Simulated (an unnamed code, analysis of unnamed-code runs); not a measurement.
**Charge state 0 of V_Li (site 2) in Li9S3N (Pm-3m)**

One charge state (0) of a vacancy in Li9S3N (Pm-3m), run in a cell of 104 host atoms with 1 Li taken out.

Method: plane-wave PAW DFT, PBEsol; relaxation and single points of a defect supercell, in the unnamed code.

## 1. Set-up

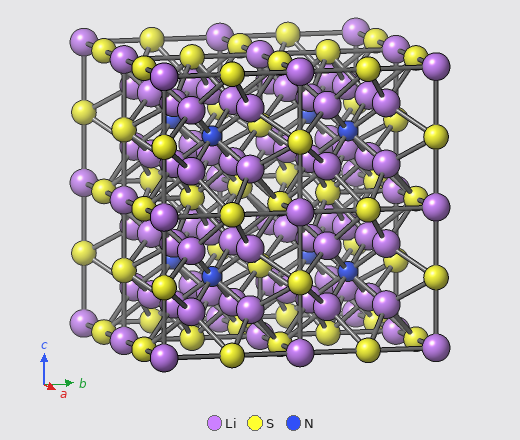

The starting structure, seen slightly off an axis (lithium purple, sulfur yellow, nitrogen blue). Some periodic images of atoms are drawn too.

The cell holds 103 atoms: 71 Li, 24 S and 8 N. Cell: a = 10.909 Å, b = 10.909 Å, c = 10.909 Å, α = 90.0°, β = 90.0°, γ = 90.0°. It derives from Li9S3N (space group Pm-3m). Nearest the centre at fractional (0.750, 0.750, 0.750): Li97 at 2.67 Å, Li98 at 2.67 Å, Li99 at 2.67 Å, Li93 at 2.67 Å, Li92 at 2.67 Å, Li94 at 2.67 Å, Li95 at 2.67 Å, Li96 at 2.67 Å.

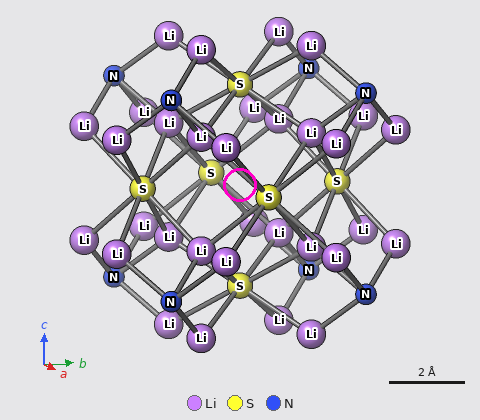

The atoms within 5 Å of the centre. A ring marks the centre wherever it is empty.

The host's dielectric constants go in as inputs: 4.54 for the electrons alone, 11.18 with the ions, from a response run on this crystal (DFPT, PBEsol) at that run's own cell.

The cell's shortest repeat is 10.9 Å.

Spin is on, and the cell's moment is fixed at 1 μB.

## 2. Geometry, PBEsol

Each atom starts 0.05 Å or so off its site in a random direction: a symmetric start keeps its symmetry, and would miss off-centre moves and Jahn–Teller distortions. Forces are taken at the zone centre alone. The electron count is odd, so at least one spin is unpaired; this run locks the moment at 1 μB.

The input, q0_M1.relax_smeared/input.yaml:

```yaml
crystal:
  lattice:
    - [5.45472802, 0.0, 0.0]
    - [0.0, 5.45472802, 0.0]
    - [0.0, 0.0, 5.45472802]
  atoms:
    - { symbol: Li, position: [0.78303726, 0.21696274, 0.78303726] }
    - { symbol: Li, position: [0.21696274, 0.21696274, 0.21696274] }
    - { symbol: Li, position: [0.78303726, 0.78303726, 0.78303726] }
    - { symbol: Li, position: [0.21696274, 0.78303726, 0.21696274] }
    - { symbol: Li, position: [0.78303726, 0.21696274, 0.21696274] }
    - { symbol: Li, position: [0.78303726, 0.78303726, 0.21696274] }
    - { symbol: Li, position: [0.5, 0.5, 0.5] }
    - { symbol: Li, position: [0.21696274, 0.78303726, 0.78303726] }
    - { symbol: Li, position: [0.21696274, 0.21696274, 0.78303726] }
    - { symbol: S, position: [0.5, 0.5, 0.0] }
    - { symbol: S, position: [0.0, 0.5, 0.5] }
    - { symbol: S, position: [0.5, 0.0, 0.5] }
    - { symbol: "N", position: [0.0, 0.0, 0.0] }
  supercell: [2, 2, 2]
  defects: [{ vacancy: 97 }]
basis:
  ecutwfc: 420
  xc_grid: 2
hamiltonian:
  xc: pbesol
kpoints:
  mp_grid: { grid: [1, 1, 1] }
magnetization:
  spin_polarized: true
  initial_magnetization: 1
  spin_locking: { lock_magnetization: hard }
scf:
  occupations: { method: fermi_dirac, width: 0.01 }
  max_iter: 100
output:
  forces: true
  charged_corrections: { epsilon: 4.54, static_epsilon: 11.18 }
relax:
  f_tol: 0.01
  max_steps: 80
  random_displacement: { amplitude: 0.05, seed: 4065 }
checkpoint:
  write: "../q0_M1.relax_smeared.run"
  compress: false
  write_wavefunctions: true
  write_every: 100000
```

The run is started by

```console
dft run input.yaml --threads 4 --pin off --max-ram 7536MiB --backend cpu --events-out ev --progress --plain --runs-dir out
```

Numbers of over 12 decimals in the logs are rounded to 6 here.

The log of the run:

```text
[... repeated set-up lines and file paths are left out, and long positions are rounded to six places ...]
Engine: dft, aarch64-unknown-linux-gnu
Pseudopotentials: kind: paw
Pseudopotential: Li, paw, valence charge 3, recommended cutoff 420 eV (normal), Li.paw
Pseudopotential: S, paw, valence charge 6, recommended cutoff 420 eV (normal), S.paw
Pseudopotential: N, paw, valence charge 5, recommended cutoff 420 eV (normal), N.paw
Functional definition: PBEsol
  exchange = pbesol_x
  correlation = pbesol_c
Crystal: 103 atoms, lattice volume = 1298.402 Å³
Basis set: ecut = 420 eV, 25413 PW (Γ), exchange–correlation on 150×150×150 points (8 copies of the dense FFT grid, shifted against one another)
Bands: 302, of which v1, the nominal top of the filled ones, is band 199 counted from 1 (198 counted from 0)
Symmetry: 1 space group operations
k-points: 1
Non-local potential: Li, projectors of the file, l = 0: 3, l = 1: 2, l = 2: 1
Non-local potential: S, projectors of the file, l = 0: 2, l = 1: 2, l = 2: 2
Non-local potential: N, projectors of the file, l = 0: 2, l = 1: 2, l = 2: 1
PAW form: soft (Blöchl's): semilocal exchange-correlation on the pseudo side does not see the compensation charge
PAW frozen core: S, regenerated for the run's functional, and the local potential with it (the file was generated under x = pbe(κ = 0.804, μ = 0.219515), c = pbe(β = 0.066725))
PAW frozen core: N, regenerated for the run's functional, and the local potential with it (the file was generated under x = pbe(κ = 0.804, μ = 0.219515), c = pbe(β = 0.066725))
PAW one-centre angular grid: Li, 110 points (default); XC on 64 Gauss nodes
PAW one-centre angular grid: S, 110 points (default); XC on 64 Gauss nodes
PAW one-centre angular grid: N, 110 points (default); XC on 64 Gauss nodes
Initial density: superposition of atomic densities (chi_scale 0.1, normalization cell, long waves kept (reshape's long-wave potential 0.10 eV rms))
Starting moments: Σ|m| = 1 μB on 103 of 103 sites
Initial wavefunctions: pseudopotential atomic-orbital guess
Functional: x = pbesol(κ = 0.804, μ = 0.123457), c = pbesol(β = 0.046)
SCF iter   1: F=—  HF=-38799.832039 eV  |F-HF|=—  |Δ(HF+E_count)|=         —  Δρ=2.16e-2 (↑2.00e-2 ↓2.16e-2)  dr2=5.16e1  dr2_m=6.10e-2  M=1.000 μB ∫|m|=1.012 μB  β_m=0.30  ethr=3.10e-3  ⟨swp⟩=6.0  Hψ=2632  notcnv=0  defer=166
preconditioner: auto → Resta (q_TF=auto, 2.239 Å⁻¹)  ε∞=3.4  [insulator: Δε(μ)=0.074 eV  Ē_g=10.580 eV  σ=0.010 eV  W_gap=0.95  n_scr=250 (ndim 8)  ℏωp=16.5 eV  f_vac=0.000  D(μ)=4.77/eV (n_scr^D=18)  ε∞_Penn≈3.4]
spin=Collinear: Resta preconditioning applied to the charge; magnetization (m = ρ↑ − ρ↓) channel mixes plain (no charge-response kernel on spin).
SCF iter   2: F=—  HF=-38789.715060 eV  |F-HF|=—  |Δ(HF+E_count)|=    1.01e1  Δρ=1.25e-2 (↑1.18e-2 ↓1.25e-2)  dr2=1.42e1  dr2_m=1.18e-2  M=1.000 μB ∫|m|=1.007 μB  β_m=0.42  ethr=3.10e-3  ⟨swp⟩=2.0  Hψ=968  notcnv=0  defer=190
SCF iter   3: F=—  HF=-38786.672161 eV  |F-HF|=—  |Δ(HF+E_count)|=    3.04e0  Δρ=7.51e-3 (↑7.00e-3 ↓7.51e-3)  dr2=3.91e0  dr2_m=7.76e-3  M=1.000 μB ∫|m|=1.029 μB  β_m=0.63  ethr=3.10e-3  ⟨swp⟩=2.0  Hψ=494  notcnv=0  defer=190
SCF iter   4: F=—  HF=-38785.659704 eV  |F-HF|=—  |Δ(HF+E_count)|=    1.01e0  Δρ=1.79e-3 (↑1.79e-3 ↓1.74e-3)  dr2=3.69e-1  dr2_m=1.33e-3  M=1.000 μB ∫|m|=1.084 μB  β_m=0.76  ethr=9.86e-4  ⟨swp⟩=2.0  Hψ=756  notcnv=0  defer=198
SCF iter   5: F=—  HF=-38785.645787 eV  |F-HF|=—  |Δ(HF+E_count)|=   1.39e-2  Δρ=1.44e-3 (↑8.71e-4 ↓1.44e-3)  dr2=1.51e-1  dr2_m=2.28e-3  M=1.000 μB ∫|m|=1.105 μB  β_m=0.82  ethr=9.29e-5  ⟨swp⟩=2.0  Hψ=615  notcnv=0  defer=198
SCF iter   6: F=—  HF=-38785.661652 eV  |F-HF|=—  |Δ(HF+E_count)|=   1.59e-2  Δρ=2.63e-3 (↑8.03e-4 ↓2.63e-3)  dr2=2.97e-1  dr2_m=1.23e-2  M=1.000 μB ∫|m|=1.115 μB  β_m=0.59  ethr=3.80e-5  ⟨swp⟩=2.0  Hψ=624  notcnv=0  defer=198
SCF iter   7: F=—  HF=-38785.641712 eV  |F-HF|=—  |Δ(HF+E_count)|=   1.99e-2  Δρ=4.07e-4 (↑2.68e-4 ↓4.07e-4)  dr2=2.88e-2  dr2_m=1.81e-4  M=1.000 μB ∫|m|=1.104 μB  β_m=0.68  ethr=3.80e-5  ⟨swp⟩=2.0  Hψ=885  notcnv=0  defer=198
SCF iter   8: F=—  HF=-38785.639877 eV  |F-HF|=—  |Δ(HF+E_count)|=   1.83e-3  Δρ=3.78e-4 (↑2.17e-4 ↓3.78e-4)  dr2=1.78e-2  dr2_m=1.81e-4  M=1.000 μB ∫|m|=1.105 μB  β_m=0.64  ethr=7.26e-6  ⟨swp⟩=2.0  Hψ=622  notcnv=0  defer=198
SCF iter   9: F=—  HF=-38785.637312 eV  |F-HF|=—  |Δ(HF+E_count)|=   2.56e-3  Δρ=1.55e-4 (↑1.24e-4 ↓1.55e-4)  dr2=6.16e-3  dr2_m=2.31e-5  M=1.000 μB ∫|m|=1.105 μB  β_m=0.76  ethr=4.49e-6  ⟨swp⟩=2.0  Hψ=617  notcnv=0  defer=198
SCF iter  10: F=—  HF=-38785.636259 eV  |F-HF|=—  |Δ(HF+E_count)|=   1.05e-3  Δρ=1.56e-4 (↑1.04e-4 ↓1.56e-4)  dr2=2.19e-3  dr2_m=1.82e-5  M=1.000 μB ∫|m|=1.104 μB  β_m=0.73  ethr=1.55e-6  ⟨swp⟩=2.0  Hψ=617  notcnv=0  defer=198
SCF iter  11: F=—  HF=-38785.635158 eV  |F-HF|=—  |Δ(HF+E_count)|=   1.10e-3  Δρ=1.43e-4 (↑8.78e-5 ↓1.43e-4)  dr2=1.37e-3  dr2_m=1.77e-5  M=1.000 μB ∫|m|=1.104 μB  β_m=0.62  ethr=5.51e-7  ⟨swp⟩=2.0  Hψ=810  notcnv=0  defer=198
SCF iter  12: F=—  HF=-38785.635040 eV  |F-HF|=—  |Δ(HF+E_count)|=   1.18e-4  Δρ=3.84e-5 (↑2.80e-5 ↓3.84e-5)  dr2=1.32e-4  dr2_m=2.48e-6  M=1.000 μB ∫|m|=1.104 μB  β_m=0.78  ethr=3.45e-7  ⟨swp⟩=2.0  Hψ=610  notcnv=0  defer=198
SCF iter  13: F=—  HF=-38785.635047 eV  |F-HF|=—  |Δ(HF+E_count)|=   6.54e-6  Δρ=2.74e-5 (↑1.78e-5 ↓2.74e-5)  dr2=5.89e-5  dr2_m=9.66e-7  M=1.000 μB ∫|m|=1.104 μB  β_m=0.82  ethr=3.33e-8  ⟨swp⟩=2.0  Hψ=609  notcnv=0  defer=198
SCF iter  14: F=—  HF=-38785.635049 eV  |F-HF|=—  |Δ(HF+E_count)|=   1.95e-6  Δρ=3.02e-5 (↑1.77e-5 ↓3.02e-5)  dr2=5.21e-5  dr2_m=8.18e-7  M=1.000 μB ∫|m|=1.104 μB  β_m=0.68  ethr=1.48e-8  ⟨swp⟩=2.0  Hψ=615  notcnv=0  defer=198
SCF iter  15: F=—  HF=-38785.635043 eV  |F-HF|=—  |Δ(HF+E_count)|=   5.54e-6  Δρ=9.54e-6 (↑6.91e-6 ↓9.54e-6)  dr2=9.18e-6  dr2_m=9.70e-8  M=1.000 μB ∫|m|=1.104 μB  β_m=0.73  ethr=1.31e-8  ⟨swp⟩=2.0  Hψ=615  notcnv=0  defer=198
SCF iter  16: F=—  HF=-38785.635043 eV  |F-HF|=—  |Δ(HF+E_count)|=   1.62e-7  Δρ=1.42e-5 (↑4.77e-6 ↓1.42e-5)  dr2=8.94e-6  dr2_m=3.90e-7  M=1.000 μB ∫|m|=1.104 μB  β_m=0.63  ethr=2.31e-9  ⟨swp⟩=2.0  Hψ=614  notcnv=0  defer=198
SCF iter  17: F=—  HF=-38785.635043 eV  |F-HF|=—  |Δ(HF+E_count)|=   5.08e-7  Δρ=6.48e-6 (↑3.20e-6 ↓6.48e-6)  dr2=2.14e-6  dr2_m=6.58e-8  M=1.000 μB ∫|m|=1.104 μB  β_m=0.57  ethr=6.30e-10  ⟨swp⟩=1.0  Hψ=1227  notcnv=0
SCF iter  18: F=—  HF=-38785.635042 eV  |F-HF|=—  |Δ(HF+E_count)|=   1.30e-7  Δρ=3.30e-6 (↑1.82e-6 ↓3.30e-6)  dr2=6.43e-7  dr2_m=2.18e-8  M=1.000 μB ∫|m|=1.104 μB  β_m=0.60  ethr=5.39e-10  ⟨swp⟩=3.0  Hψ=1028  notcnv=0
SCF iter  19: F=—  HF=-38785.635042 eV  |F-HF|=—  |Δ(HF+E_count)|=   2.37e-8  Δρ=2.25e-6 (↑1.19e-6 ↓2.25e-6)  dr2=3.00e-7  dr2_m=1.17e-8  M=1.000 μB ∫|m|=1.104 μB  β_m=0.67  ethr=1.62e-10  ⟨swp⟩=2.0  Hψ=892  notcnv=0
SCF iter  20: F=-38785.635042 eV  HF=-38785.635042 eV  |F-HF|=9.98e-8  |Δ(HF+E_count)|=   6.05e-9  Δρ=1.15e-6 (↑7.54e-7 ↓1.15e-6)  dr2=1.18e-7  dr2_m=1.74e-9  M=1.000 μB ∫|m|=1.104 μB  ethr=7.56e-11  ⟨swp⟩=2.0  Hψ=1008  notcnv=0
SCF 1 converged in 20 iterations: F = -38785.635042 eV  dr2 = 1.18e-7
  greatest PAW one-centre occupation: 1.000 electrons in one spin orbital (limit 2), on the Li atom at site 43 (counted from 0), in its partial waves of l = 0
relax step   1: F+E_penalty+E_count = -38785.63504224 eV  Δ(F+E_penalty+E_count) = +0.000e0 eV  max|allowed force component| = 8.980e-1 eV/Å  Δτ_max = 0.0000 Å  (20 SCF iters, dr2 threshold 2.50e-6 eV, accepted)
[... the SCF cycles and remarks between the steps are left out from here to the last step ...]
relax step   2: F+E_penalty+E_count = -38786.55077392 eV  Δ(F+E_penalty+E_count) = -9.157e-1 eV  max|allowed force component| = 2.995e-1 eV/Å  Δτ_max = 0.1634 Å  (11 SCF iters, dr2 threshold 5.04e-5 eV, accepted)
relax step   3: F+E_penalty+E_count = -38786.71542903 eV  Δ(F+E_penalty+E_count) = -1.647e-1 eV  max|allowed force component| = 1.750e-2 eV/Å  Δτ_max = 0.1098 Å  (9 SCF iters, dr2 threshold 5.61e-6 eV, accepted)
SCF iter   1: F=—  HF=-38786.718263 eV  |F-HF|=—  |Δ(HF+E_count)|=         —  Δρ=2.23e-4 (↑1.71e-4 ↓2.23e-4)  dr2=3.20e-3  dr2_m=3.20e-5  M=1.000 μB ∫|m|=1.096 μB  β_m=0.30  ethr=8.33e-6  ⟨swp⟩=5.0  Hψ=1470  notcnv=0  defer=198
SCF iter   2: F=—  HF=-38786.717847 eV  |F-HF|=—  |Δ(HF+E_count)|=   4.16e-4  Δρ=1.44e-4 (↑8.27e-5 ↓1.44e-4)  dr2=1.01e-3  dr2_m=2.43e-5  M=1.000 μB ∫|m|=1.096 μB  β_m=0.32  ethr=8.07e-7  ⟨swp⟩=2.0  Hψ=886  notcnv=0  defer=198
SCF iter   3: F=—  HF=-38786.717827 eV  |F-HF|=—  |Δ(HF+E_count)|=   2.04e-5  Δρ=1.66e-4 (↑6.17e-5 ↓1.66e-4)  dr2=1.28e-3  dr2_m=5.04e-5  M=1.000 μB ∫|m|=1.097 μB  β_m=0.27  ethr=2.54e-7  ⟨swp⟩=2.0  Hψ=610  notcnv=0  defer=198
SCF iter   4: F=—  HF=-38786.717749 eV  |F-HF|=—  |Δ(HF+E_count)|=   7.77e-5  Δρ=5.02e-5 (↑4.25e-5 ↓5.02e-5)  dr2=1.02e-4  dr2_m=1.36e-6  M=1.000 μB ∫|m|=1.096 μB  β_m=0.41  ethr=2.54e-7  ⟨swp⟩=2.0  Hψ=454  notcnv=0  defer=198
SCF iter   5: F=—  HF=-38786.717747 eV  |F-HF|=—  |Δ(HF+E_count)|=   1.83e-6  Δρ=1.44e-5 (↑9.83e-6 ↓1.44e-5)  dr2=1.19e-5  dr2_m=1.61e-7  M=1.000 μB ∫|m|=1.096 μB  β_m=0.41  ethr=2.57e-8  ⟨swp⟩=2.0  Hψ=614  notcnv=0  defer=198
SCF iter   6: F=—  HF=-38786.716798 eV  |F-HF|=—  |Δ(HF+E_count)|=   9.50e-4  Δρ=6.91e-6 (↑5.33e-6 ↓6.91e-6)  dr2=2.87e-6  dr2_m=3.77e-8  M=1.000 μB ∫|m|=1.096 μB  β_m=0.46  ethr=3.00e-9  ⟨swp⟩=2.0  Hψ=614  notcnv=0  defer=198
SCF iter   7: F=—  HF=-38786.716797 eV  |F-HF|=—  |Δ(HF+E_count)|=   3.24e-7  Δρ=2.68e-6 (↑2.19e-6 ↓2.68e-6)  dr2=3.70e-7  dr2_m=5.97e-9  M=1.000 μB ∫|m|=1.096 μB  β_m=0.60  ethr=7.24e-10  ⟨swp⟩=2.0  Hψ=532  notcnv=0  defer=198
SCF iter   8: F=—  HF=-38786.716797 eV  |F-HF|=—  |Δ(HF+E_count)|=   4.27e-8  Δρ=2.65e-6 (↑1.41e-6 ↓2.65e-6)  dr2=3.77e-7  dr2_m=6.77e-9  M=1.000 μB ∫|m|=1.096 μB  β_m=0.47  ethr=2.52e-11  ⟨swp⟩=3.0  Hψ=1250  notcnv=0
SCF iter   9: F=-38786.716797 eV  HF=-38786.716797 eV  |F-HF|=4.07e-9  |Δ(HF+E_count)|=   3.14e-8  Δρ=4.77e-7 (↑4.16e-7 ↓4.77e-7)  dr2=6.60e-9  dr2_m=1.92e-10  M=1.000 μB ∫|m|=1.096 μB  ethr=2.52e-11  ⟨swp⟩=1.0  Hψ=1226  notcnv=0
SCF 4 converged in 9 iterations: F = -38786.716797 eV  dr2 = 6.60e-9
relax step   4: F+E_penalty+E_count = -38786.71679743 eV  Δ(F+E_penalty+E_count) = -1.368e-3 eV  max|allowed force component| = 2.206e-3 eV/Å  Δτ_max = 0.0087 Å  (9 SCF iters, accepted)
NSCF: frozen V_eff on 1 k-points
the band table was solved once a step of the walk had ended and its energy, with any forces and stress, was formed, with the checks that follow a solve (2534 applications of the Hamiltonian). They found nothing against the state; [...]
SCF converged after 9 iterations
Stability checked in part: among states of this total moment the steps that led to this state did not find it unstable. No probe was made; neither looks for a lower state of another moment (fixed_total_moment; see scf.lower_state_search)
Magnetization: 1.0000 μB (199.0000 up, 198.0000 down)
Absolute magnetization: 1.0962 μB (∫|ρ↑−ρ↓|, with the PAW one-centre terms)
Spin contamination: 0.0011 ħ² per cell (⟨S²⟩ above its minimum at these occupations)
Per-site moments (μB) at R_I (Å): [(0.000423914, 0.848535), (0.000422242, 0.848466), (0.000419964, 0.848549), [... 100 left out ...]
Free energy (F): -38786.716797 eV
Harris-Foulkes:  -38786.716797 eV  (|F-HF|=4.07e-9)
Internal energy: -38786.697702 eV  (E = F + TS)
E sigma→0 (E₀):  -38786.707249 eV
Entropy (-TS):   -0.019096 eV (-0.185 meV/atom)
Fermi energy:    3.614872 (↑ 4.776275, ↓ 3.614872) eV
--- Per-component energies (eV) ---
  E_band       = -5891.793083
  E_kinetic    = 5229.925976
  E_local      = -12698.089671  (includes V_loc(G=0)·N_el)
  E_nonlocal   = -1301.885441
  E_hartree    = 3865.161483
  E_xc         = -3588.408666
  E_vxc        = -3751.845479  (∫ρ·V_xc dr)
  E_paw        = -16390.888686  (= ΣΔE_a)
  E_vpaw       = -1100.223253  (= ΣTr[D̂ρ^β])
  E_aug_tail   = 0.001900  (compensation charges beyond the density's cutoff)
  E_ewald      = -13904.226171
  E_core_change = 1.711574  (= ΣΔE_core)
  E_smearing   = -0.019096  (= −TS)
  E_closure    = -0.000000  (closes the sum)
  Σ components = -38786.716797   (vs F -38786.716797, Δ=0.00e0)
--- Forces (eV/Å), atoms counted from 1 ---
  atom   1  Li    -0.00070851     0.00002449    -0.00001900
  atom   2  Li     0.00047470     0.00032532     0.00042276
  [... 47 atoms left out ...]
  atom  50  S      0.00142856     0.00005037     0.00022755
  [... 41 atoms left out ...]
  atom  92  Li    -0.00066058     0.00048085    -0.00076998
  atom  93  Li     0.00104984     0.00101476     0.00091505
  atom  94  Li    -0.00085954    -0.00053520    -0.00058848
  atom  95  Li     0.00070080    -0.00080413     0.00054339
  atom  96  Li    -0.00106811     0.00085739     0.00076956
  atom  97  Li    -0.00179357    -0.00154310     0.00135581
  atom  98  Li     0.00071154    -0.00082120    -0.00060774
  atom  99  Li     0.00093729     0.00076438    -0.00078257
  [... 2 atoms left out ...]
  atom 102  S      0.00009663    -0.00088363     0.00020817
  [... 1 atom left out ...]
  max |Σ_I F_I| component: 5.74e-6 eV/Å
--- Band table (eV) ---
  k-point 0 ↑: bands = ["-41.6433", "-41.5928", "-41.5927", "-41.5927", [... 294 left out ...] "11.2837", "11.2856", "11.2857", "11.2857"]
  k-point 0 ↓: bands = ["-41.6435", "-41.5930", "-41.5929", "-41.5929", [... 294 left out ...] "11.2874", "11.2904", "11.2905", "11.2906"]
--- Relaxed structure (4 steps of the walk, 4 accepted, 0 SCFs on fresh bases) ---
  F+E_penalty+E_count = -38786.71679743 eV   max|allowed force component| = 2.206e-3 eV/Å
  atoms:
    - { symbol: Li, position: [0.391290, 0.108384, 0.391857] }
    - { symbol: Li, position: [0.108366, 0.108353, 0.108944] }
    [... 47 atoms left out ...]
    - { symbol: S, position: [0.008390, 0.749804, 0.750393] }
    [... 41 atoms left out ...]
    - { symbol: Li, position: [0.884082, 0.615547, 0.884677] }
    - { symbol: Li, position: [0.615542, 0.615521, 0.616121] }
    - { symbol: Li, position: [0.884098, 0.884078, 0.884661] }
    - { symbol: Li, position: [0.615585, 0.884082, 0.616144] }
    - { symbol: Li, position: [0.884104, 0.615541, 0.616131] }
    - { symbol: Li, position: [0.884149, 0.884131, 0.616102] }
    - { symbol: Li, position: [0.615570, 0.884085, 0.884667] }
    - { symbol: Li, position: [0.615537, 0.615530, 0.884685] }
    [... 2 atoms left out ...]
    - { symbol: S, position: [0.749819, 0.491226, 0.750404] }
    [... 1 atom left out ...]
```

Elapsed: 83 s, on 4 threads of Arm Neoverse V2, shared host; peak memory 2.4 GiB; 5.5 min of CPU time.

The steps of the relaxation:

```tsv
step	energy less that of the first step (eV)	largest force component (eV/Å)
1	0.0000	0.8980
2	-0.9157	0.2995
3	-1.0804	0.0175
4	-1.0818	0.0022
```

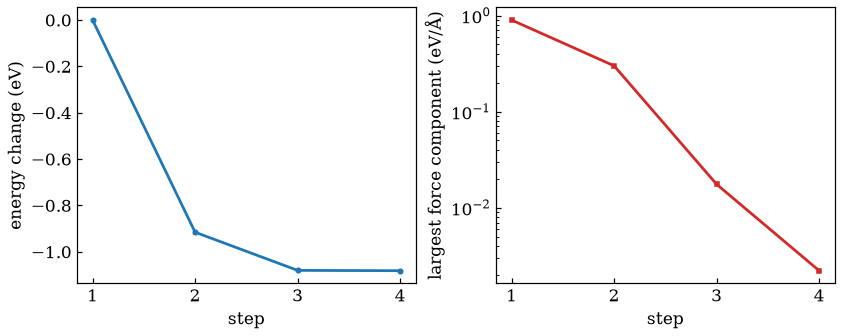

Energy and largest force along the relaxation.

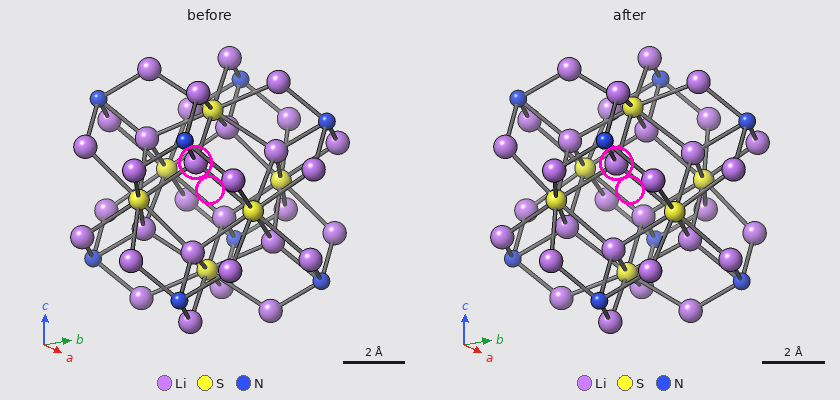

Before and after: the atoms that start within 5 Å of the centre. Li92, which moves most, is ringed if it is among them. A ring with no atom in it marks the empty centre.

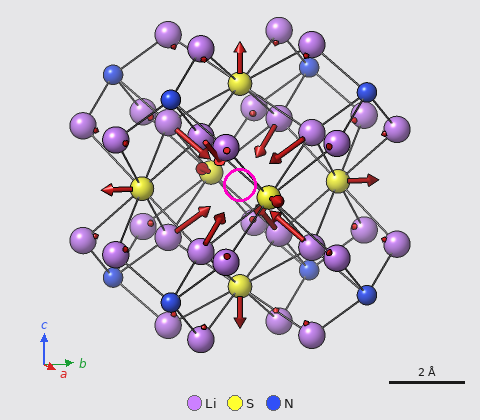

Displacements in the relaxation from the typed sites near the centre, exaggerated, the mean shift taken out; the longest in the cell stands for 0.14 Å. A ring marks the centre wherever it is empty.

The atoms that moved most (Å, from the sites as typed, ahead of the random displacement, the mean shift of all atoms taken out):

```tsv
atom	dx	dy	dz	length
Li92	-0.079	0.079	-0.079	0.137
Li95	0.079	-0.079	0.079	0.137
Li98	0.079	-0.079	-0.079	0.137
Li94	-0.079	-0.079	-0.079	0.137
Li96	-0.079	0.079	0.079	0.137
Li99	0.079	0.079	-0.079	0.137
Li93	0.079	0.079	0.079	0.137
Li97	-0.078	-0.078	0.079	0.136
```

The largest force component ends at 0.0022 eV/Å, within the tolerance of 0.01 eV/Å. The energy fell by 1.08 eV, counted from the randomly displaced start.

Neighbours of the ideal centre at the end:

```tsv
atom	distance (Å)
Li97	2.533
Li95	2.534
Li96	2.535
Li93	2.537
Li94	2.537
Li98	2.539
Li92	2.540
Li99	2.542
```

(Continued in part 2 of 2.)

[Logs are printed without paths, hosts, clocks, repeated set-up lines and the standing remarks that a program may print on its own settings, such as how far it seeks lower states.]

[Hosts, paths, dates, database ids (printed as entryN), source tags and the programs' standing remarks are cut or masked in the printed files.]

[A defect's name tells the site on which it was built; relaxed atoms can leave that site.]

[For some hosts the program warned that the k-mesh of the response run may be too coarse for force constants and the static dielectric constant; such warnings are not shown here.]
